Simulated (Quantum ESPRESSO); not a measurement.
## CoCN: 7 runs along one coordinate

System: CoCN (R3m, 3 atoms in the cell).
Method: Kohn-Sham DFT of a periodic cell, PBE, SSSP 1.3 efficiency PBE, spin-polarised (Quantum ESPRESSO 7.5).

The 7 runs differ only in the geometry, by an even scaling of the cell at fixed fractional positions. The structure derives from a Materials Project entry.

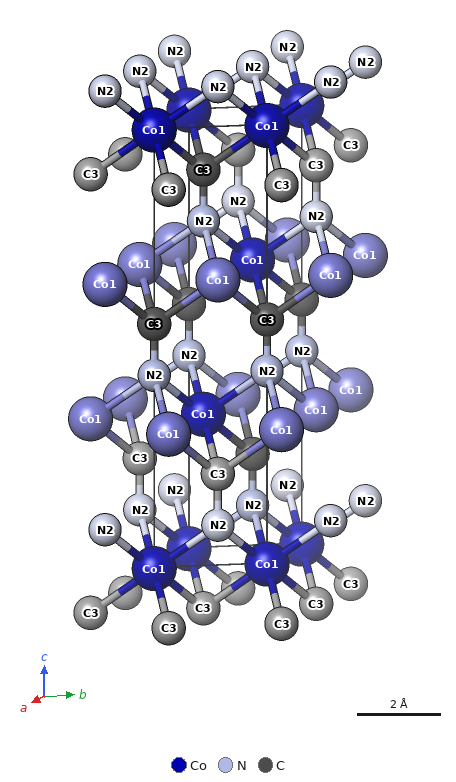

Figure 1. The structure of run 4 (ball-and-stick view of the cell 3 times as large as that of the calculation, set on its symmetry axes, seen slightly off an axis; neighbours outside the cell are drawn fainter; atoms are numbered from 1 in the order of the input). An atom can appear more than once, as a periodic image.

## Input of run 4
```
&CONTROL
  calculation = 'scf'
  prefix = 'pwscf'
  outdir = './tmp'
  pseudo_dir = './pseudo'
  tstress = .true.
  disk_io = 'nowf'
/
&SYSTEM
  ibrav = 0
  nat = 3
  ntyp = 3
  ecutwfc = 60
  ecutrho = 480
  nbnd = 23
  occupations = 'smearing'
  smearing = 'fd'
  degauss = 0.00367493
  nspin = 2
  starting_magnetization(1) = 0.1176
  starting_magnetization(2) = 0
  starting_magnetization(3) = 0
/
&ELECTRONS
  conv_thr = 6d-10
  electron_maxstep = 120
  mixing_beta = 0.3
/
ATOMIC_SPECIES
Co    58.9332 Co_pbe_v1.2.uspp.F.UPF
N     14.0070 N.pbe-n-radius_5.UPF
C     12.0110 C.pbe-n-kjpaw_psl.1.0.0.UPF
CELL_PARAMETERS angstrom
   1.4019882300    0.8094382820    3.6070378002
  -1.4019882300    0.8094382820    3.6070378002
   0.0000000000   -1.6188765640    3.6070378002
ATOMIC_POSITIONS crystal
Co     0.0025050000    0.0025050000    0.0025050000
N      0.5618340000    0.5618340000    0.5618340000
C      0.4448776700    0.4448776700    0.4448776700
K_POINTS automatic
11 11 11 0 0 0
```

Command:
```bash
OMP_NUM_THREADS=1 mpirun -n 2 pw.x -nk 2 -in pw.in > pw.out
```

Run 5 differs from it as follows:
```diff
-   1.4019882300    0.8094382820    3.6070378002
-  -1.4019882300    0.8094382820    3.6070378002
-   0.0000000000   -1.6188765640    3.6070378002
+   1.4112731909    0.8147989566    3.6309261639
+  -1.4112731909    0.8147989566    3.6309261639
+   0.0000000000   -1.6295979133    3.6309261639
```

## Results, with one run withheld

| run | volume per atom (Å³) | free energy per atom, from the lowest run given (meV) | pressure (GPa) |
| --- | --- | --- | --- |
| 1 | 7.695 | 24.97 | 18.32 |
| 2 | 7.859 | 9.77 | 10.97 |
| 3 | 8.023 | 1.69 | 4.38 |
| 4 | 8.187 | 0.00 | −1.52 |
| 5 | 8.350 | ? | ? |
| 6 | 8.514 | 13.28 | −11.65 |
| 7 | 8.678 | 27.12 | −15.94 |

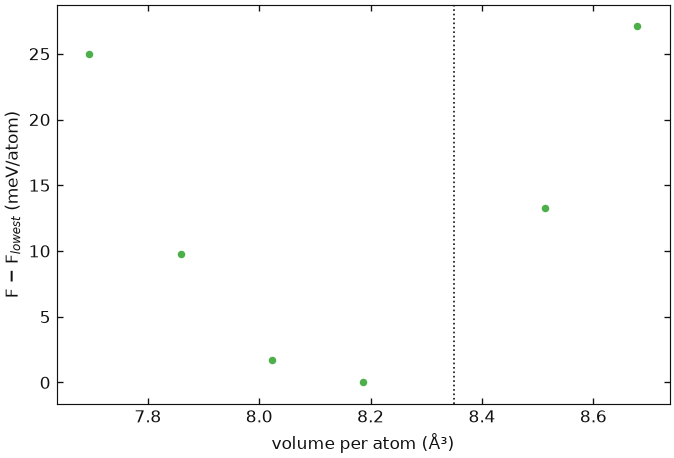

Figure 2. Free energy per atom of the runs given; the dotted line marks run 5.

What should run 5 give?

A cubic polynomial in V^(−2/3) (the Birch–Murnaghan form), fitted to the 6 runs given, misses them by at most 0.01 meV per atom. With x = V^(−2/3) − 0.24698 Å⁻², it reads F = −0.13171 + 32.193 x + 2.6823e+05 x² + 1.8621e+05 x³ (meV per atom). At run 5 it gives 4.05 meV per atom, and the run itself gives 4.06. The slope of the fit gives a pressure −dF/dV of −6.57 GPa there, and the run prints −6.86 GPa. The two needn't agree exactly: the fit is approximate, and the printed stress is taken on a finite basis. The fit has its minimum at 8.150 Å³ per atom, where V d²F/dV² gives 286 GPa. Cell shape and fractional positions are held, so this is the stiffness under even scaling; the relaxed bulk modulus wasn't computed.

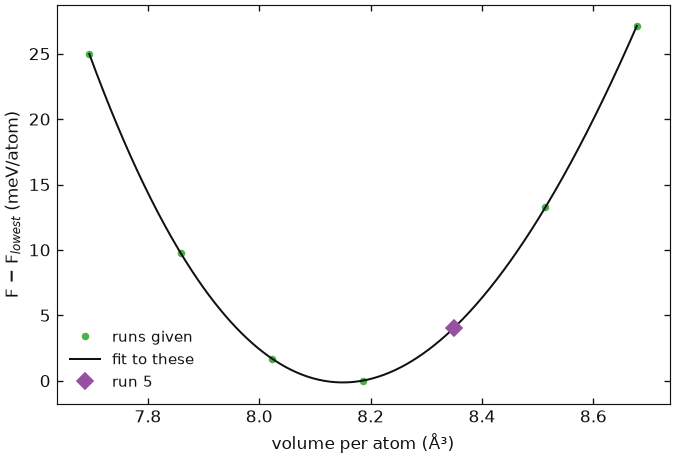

Figure 3. The fit and the withheld run.

## Some lines of the output (run 5)
```
[...]
     total energy              =    -337.04254836 Ry
     total energy              =    -337.04275436 Ry
     total energy              =    -337.04281738 Ry
     total energy              =    -337.04287407 Ry
     total energy              =    -337.04287555 Ry
     total energy              =    -337.04287551 Ry
     total energy              =    -337.04287574 Ry
     total energy              =    -337.04287596 Ry
     total energy              =    -337.04287598 Ry
     the Fermi energy is    13.2335 ev
!    total energy              =    -337.04287598 Ry
     The total energy is F=E-TS. E is the sum of the following terms:
     Computing stress (Cartesian axis) and pressure
          total   stress  (Ry/bohr**3)                   (kbar)     P=      -68.61
```

Cost: 7 timed runs behind this (PBE single point; inputs of 3 atoms) took 89 s to 1.9 min of wall time each (median 1.7 min), on 2 MPI ranks of Intel Xeon 6975P-C (Granite Rapids). The hosts were shared with other jobs, which can slow a run.
